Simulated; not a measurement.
**SrO: trial inputs**

Aim: change settings of a sound input for SrO at random, sound and unsound, see how each run ends, and step back from each failure until it runs.

Computed with an electronic-structure code (DFT PBE, scalar-relativistic, plane waves, PAW for the reference; the trials change it, as their inputs show, unless a step's input says otherwise).

15 further runs of the same task are left out: 5 that didn't finish, 10 set aside as unsound or not needed.

## Step 1: The starting structure

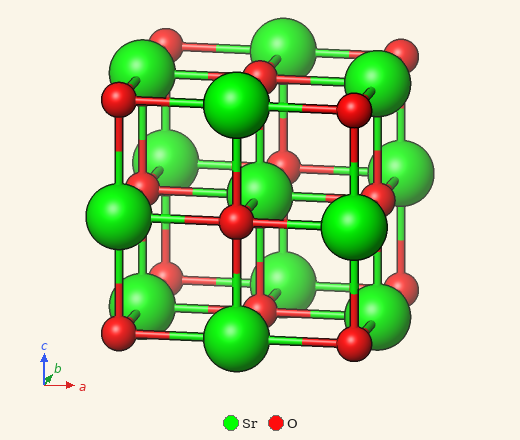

Start, viewed slightly off an axis; strontium green, oxygen red. Atoms on the faces are drawn again on the opposite ones. The cell drawn here is the conventional one.

Coordinates:

```cif
data_structure
_symmetry_space_group_name_H-M 'P 1'
_symmetry_Int_Tables_number 1
_cell_length_a 3.6540
_cell_length_b 3.6540
_cell_length_c 3.6540
_cell_angle_alpha 60.000
_cell_angle_beta 60.000
_cell_angle_gamma 60.000
_cell_volume 34.50
loop_
_atom_site_label
_atom_site_type_symbol
_atom_site_fract_x
_atom_site_fract_y
_atom_site_fract_z
_atom_site_occupancy
Sr1 Sr 0.50000 0.50000 0.50000 1
O1 O 0.00000 0.00000 0.00000 1
```

The structure comes from the Materials Project (structure only); it is used as listed.

## Step 2: The reference input

input.yaml reads:

```yaml
crystal:
  lattice:
    - [0.0, 2.5837846888, 2.5837846888]
    - [2.5837846888, 0.0, 2.5837846888]
    - [2.5837846888, 2.5837846888, 0.0]
  atoms:
    - { symbol: Sr, position: [0.5, 0.5, 0.5] }
    - { symbol: O, position: [0.0, 0.0, 0.0] }
basis:
  ecutwfc: 420
kpoints:
  mp_grid: { grid: [6, 6, 6] }
hamiltonian:
  xc: pbe
scf:
  occupations: { method: gaussian, width: 0.1 }
output:
  forces: true
  stress: true
  eigenvalues: true
```

Its results, from an earlier run: -2057.3131 eV/atom at zero smearing, pressure 1.39 GPa, largest force 0.000 eV/Å, gap on the mesh 3.32 eV, in 7 SCF cycles and 1.7 s.

These settings were drawn at random to show what each does; none of the numbers is a converged property of the crystal. Energies are extrapolated to zero smearing. Many trials also carry a cap on SCF cycles, which stays when other changes are undone.

## Step 3: Trial 1

Changes to input.yaml since step 2:

```diff
@@ -9,3 +9,4 @@
 basis:
-  ecutwfc: 420
+  ecutwfc: 200
+  ecutrho_ratio: 2
 kpoints:
@@ -14,4 +15,7 @@
   xc: pbe
+  dispersion: d3bj
 scf:
-  occupations: { method: gaussian, width: 0.1 }
+  occupations: { method: tetrahedron }
+  mixing: { algorithm: broyden, globalisation: backtrack, q_tf: 1.5 }
+  max_iter: 84
 output:
```

The run is started by

```sh
dft run input.yaml --threads 1 --pin off --max-ram 1331MiB --backend cpu --events-out ev --progress --plain --runs-dir out
```

Standard output, cut to the lines that bear on the results:

```text
Warning: output.forces, output.stress, relax.cell or npt_langevin: where a Kohn–Sham band that disperses or a degenerate level is filled in part under the method tetrahedron, the forces or the stress that this run publishes need not agree with its energy (scf.occupations.method in the [...]
Warning: basis.ecutwfc = 200 eV is below the records' recommended 420 eV, and the density's cutoff is lower with it unless basis.ecutrho_ratio is high enough to keep the records' density cutoff: compare with a run at a higher cutoff
Warning: basis.ecutrho_ratio = 2 (ecutrho = 400 eV) is below the records' recommended 1680 eV
settings of this run that can trade accuracy for cost: basis.ecutrho_ratio < 4. Do not mix this run's numbers with those of runs without the same settings; the input reference describes each key
Warning: RAYON_NUM_THREADS=1 ignored (pool sized by the plan → 1); use --threads N
[...]
Pseudopotentials: kind: paw
Pseudopotential: Sr, paw, valence charge 10, recommended cutoff 420 eV (normal), Sr.paw
Pseudopotential: O, paw, valence charge 6, recommended cutoff 420 eV (normal), O.paw
Functional definition: PBE
[...]
Crystal: 2 atoms, lattice volume = 34.498 Å³
Basis set: ecut = 200 eV, 229 PW (Γ), exchange–correlation on 32×32×32 points (8 copies of the dense FFT grid, shifted against one another)
Bands: 12, of which v1, the nominal top of the filled ones, is band 8 counted from 1 (7 counted from 0)
Symmetry: 48 space group operations
Space group: Fm-3m (ITA 225), of the structure as read, at distance tolerance 3.3e-5 Å
k-points: 16 of 216
[...]
SCF iter   1: F=—  HF=-4108.939439 eV  |F-HF|=—  |Δ(HF+E_count)|=         —  Δρ=1.09e-1  dr2=2.01e0  ethr=3.10e-3  ⟨swp⟩=7.1  Hψ=1251  notcnv=0
[...]
SCF iter   9: F=-4108.426365 eV  HF=-4108.426365 eV  |F-HF|=5.98e-10  |Δ(HF+E_count)|=   4.20e-8  Δρ=1.39e-6  dr2=7.01e-10  ethr=1.87e-10  ⟨swp⟩=4.0  Hψ=545  notcnv=0
[...]
SCF converged after 9 iterations
Stability not checked: this state was not tested for a lower state beside it, because cold or Methfessel-Paxton smearing, or corrected tetrahedra, fill the levels in a way that the test cannot read (fill_not_monotonic; see scf.lower_state_search)
Free energy (F): -4108.426365 eV
[...]
E sigma→0 (E₀):  -4108.426365 eV
Fermi energy:    7.907878 eV
[...]
--- Forces (eV/Å), atoms counted from 1 ---
  atom   1  Sr     0.00000000     0.00000000    -0.00000000
  atom   2  O     -0.00000000    -0.00000000    -0.00000000
[...]
--- Stress (GPa, compression-positive) ---
        3.500890      -0.000000       0.000000
       -0.000000       3.500890      -0.000000
        0.000000      -0.000000       3.500890
  P = ⅓ Tr σ = 3.5009 GPa (35.009 kbar)
--- Band table (eV; the first three rows and the last of 16) ---
  k-point 0: bands = ["-24.6588", "-8.2941", "-6.2735", "-6.2735", "-6.2735", "7.9039", "7.9039", "7.9039", "11.5565", "14.1672", "14.1672", "14.1672"]
[...]
settings of this run that can trade accuracy for cost: basis.ecutrho_ratio < 4. Do not mix this run's numbers with those of runs without the same settings; the input reference describes each key
```

It took 1.3 s on 1 thread of an x86-64 CPU, shared host; peak memory 0.26 GiB.

The run converges in 9 SCF iterations on 16 irreducible k-points: pressure 3.50 GPa, gap between the k-points 3.34 eV. It warns that the cutoff lies under the recommended one; that forces and stress under tetrahedra may miss the energy's slope.

## Step 4: Trial 2

input.yaml reads:

```yaml
crystal:
  lattice:
    - [0.0, 2.5837846888, 2.5837846888]
    - [2.5837846888, 0.0, 2.5837846888]
    - [2.5837846888, 2.5837846888, 0.0]
  atoms:
    - { symbol: Sr, position: [0.4903242712, 0.5096757288, 0.5096757288] }
    - { symbol: O, position: [0.0, 0.0, 0.0] }
basis:
  ecutwfc: 420
kpoints:
  mp_grid: { grid: [2, 2, 2], shift: [0.5, 0.5, 0.5] }
hamiltonian:
  xc: pw92
scf:
  occupations: { method: gaussian, width: 0.1 }
  n_extra_bands: 2
output:
  forces: true
  stress: true
  eigenvalues: true
dielectric:
  field_mesh: kpoints
```

The run is started by

```sh
dft run input.yaml --threads 1 --pin off --max-ram 1331MiB --backend cpu --events-out ev --progress --plain --runs-dir out
```

Standard output:

```text
Error: dielectric: with output.stress: true / relax.cell: / md.ensemble: npt_langevin / elastic: — a dielectric run assembles no stress — the request is not carried onto its reference SCF, so the run would end without the tensor the deck asked for; drop the stress request and compute the stress in a separate scf run of the same crystal
```

Run time: 0.03 s. Hardware: 1 thread, shared host; peak memory 0.05 GiB.

The program refuses the input.

## Step 5: Trial 2, with the task set back

Changes to input.yaml since step 4:

```diff
@@ -21,3 +21 @@
   eigenvalues: true
-dielectric:
-  field_mesh: kpoints
```

The run is started by

```sh
dft run input.yaml --threads 1 --pin off --max-ram 1331MiB --backend cpu --events-out ev --progress --plain --runs-dir out
```

Standard output, cut to the lines that bear on the results:

```text
Warning: crystal.symmetry: narrowed to the stabiliser of the k-point mesh — unitary ops 8 → 2; excluded 6 operations that carry a point of the 2×2×2 mesh (shift [0.5, 0.5, 0.5]) off the mesh (the run samples exactly the mesh kpoints.mp_grid names, as under crystal.symmetry.detect: false, [...]
Warning: RAYON_NUM_THREADS=1 ignored (pool sized by the plan → 1); use --threads N
scf.n_extra_bands = 2 over 8 filled bands (N_el = 16.0): the run solves 10 bands
[...]
Pseudopotentials: kind: paw
Pseudopotential: Sr, paw, valence charge 10, recommended cutoff 420 eV (normal), Sr.paw
Pseudopotential: O, paw, valence charge 6, recommended cutoff 420 eV (normal), O.paw
Functional definition: SPW92
[...]
Crystal: 2 atoms, lattice volume = 34.498 Å³
Basis set: ecut = 420 eV, 645 PW (Γ)
Bands: 10, of which v1, the nominal top of the filled ones, is band 8 counted from 1 (7 counted from 0)
Symmetry: 2 space group operations
k-points: 3 of 8 (time reversal used)
[...]
SCF iter   1: F=—  HF=-4002.920945 eV  |F-HF|=—  |Δ(HF+E_count)|=         —  Δρ=1.99e-2  dr2=1.39e-1  ethr=1.77e-3  ⟨swp⟩=7.3  Hψ=238  notcnv=0
[...]
SCF iter   6: F=-4002.890816 eV  HF=-4002.890816 eV  |F-HF|=1.86e-9  |Δ(HF+E_count)|=   1.06e-8  Δρ=3.97e-6  dr2=2.57e-9  ethr=2.94e-10  ⟨swp⟩=3.0  Hψ=133  notcnv=0
[...]
SCF converged after 6 iterations
Free energy (F): -4002.890816 eV
[...]
E sigma→0 (E₀):  -4002.890816 eV
Fermi energy:    9.482163 eV
[...]
--- Forces (eV/Å), atoms counted from 1 ---
  atom   1  Sr    -0.12943713     0.02592194     0.02592194
  atom   2  O      0.12943459    -0.02592199    -0.02592199
[...]
--- Stress (GPa, compression-positive) ---
       -6.342644      -0.174997      -0.174997
       -0.174997      -6.548757      -0.211372
       -0.174997      -0.211372      -6.548757
  P = ⅓ Tr σ = -6.4801 GPa (-64.801 kbar)
--- Band table (eV) ---
  k-point 0: bands = ["-24.7181", "-8.4088", "-6.4874", "-6.4859", "-5.6583", "6.0078", "6.7084", "6.7129", "13.1459", "13.3412"]
[...]
```

Wall time 0.97 s (1 thread of an x86-64 CPU, shared host); peak memory 0.26 GiB.

The run converges in 6 SCF iterations on 3 irreducible k-points: pressure -6.48 GPa, largest force 0.135 eV/Å, gap between the k-points 5.53 eV. It warns that the mesh lowers the symmetry.

## Step 6: Trial 3

input.yaml reads:

```yaml
crystal:
  lattice:
    - [0.0, 2.5837846888, 2.5837846888]
    - [2.5837846888, 0.0, 2.5837846888]
    - [2.5837846888, 2.5837846888, 0.0]
  atoms:
    - { symbol: Sr, position: [0.5, 0.5, 0.5] }
    - { symbol: O, position: [0.0096757288, 0.0096757288, -0.0096757288] }
basis:
  ecutwfc: 420
  ecutrho_ratio: 2.5
kpoints:
  mp_grid: { grid: [2, 2, 2] }
hamiltonian:
  xc: pbe
  hubbard: { sites: [{ species: O, l: p, u_eff: 2.4 }] }
scf:
  occupations: { method: fixed }
  max_iter: 77
output:
  forces: true
  stress: true
  eigenvalues: true
  optics: { e_range: [0, 10], sigma: 0.2 }
```

The run is started by

```sh
dft run input.yaml --threads 1 --pin off --max-ram 1331MiB --backend cpu --events-out ev --progress --plain --runs-dir out
```

Standard output:

```text
Error: YAML parse error: error: line 11 column 18: invalid u32
  --> <input>:11:18
   |
 9 | basis:
10 |   ecutwfc: 420
11 |   ecutrho_ratio: 2.5
   |                  ^ invalid u32
12 | kpoints:
13 |   mp_grid: { grid: [2, 2, 2] }
   |
```

Run time: 0.02 s. Hardware: 1 thread, shared host; peak memory 0.05 GiB.

The program refuses the input.

## Step 7: Trial 3, with the density cutoff set back

Changes to input.yaml since step 6:

```diff
@@ -10,3 +10,2 @@
   ecutwfc: 420
-  ecutrho_ratio: 2.5
 kpoints:
```

The run is started by

```sh
dft run input.yaml --threads 1 --pin off --max-ram 1331MiB --backend cpu --events-out ev --progress --plain --runs-dir out
```

Standard output, cut to the lines that bear on the results:

```text
[...]
SCF converged after 10 iterations
Free energy (F): -4113.888109 eV
[...]
E sigma→0 (E₀):  -4113.888109 eV
Fermi energy:    7.289454 eV
[...]
--- Forces (eV/Å), atoms counted from 1 ---
  atom   1  Sr     0.00000000    -0.00000000    -0.04669530
  atom   2  O     -0.00000000    -0.00000000     0.04669333
[...]
--- Stress (GPa, compression-positive) ---
        0.781545       0.000000       0.000000
        0.000000       0.781545       0.000000
        0.000000       0.000000       1.069956
  P = ⅓ Tr σ = 0.8777 GPa (8.777 kbar)
--- Band table (eV) ---
  k-point 0: bands = ["-24.7165", "-6.7613", "-6.3688", "-6.3688", "-6.3515", "7.2882", "7.2882", "7.2895", "11.8096", "13.9758", "13.9848", "13.9848"]
[...]
Occupation matrices written to <dir>
```

It took 11 s on 1 thread of an x86-64 CPU, shared host; peak memory 0.35 GiB.

The run converges in 10 SCF iterations on 4 irreducible k-points: pressure 0.88 GPa, largest force 0.047 eV/Å, gap between the k-points 3.82 eV. Under a U the state reached may not be the lowest.

[end of part 1 of 2]
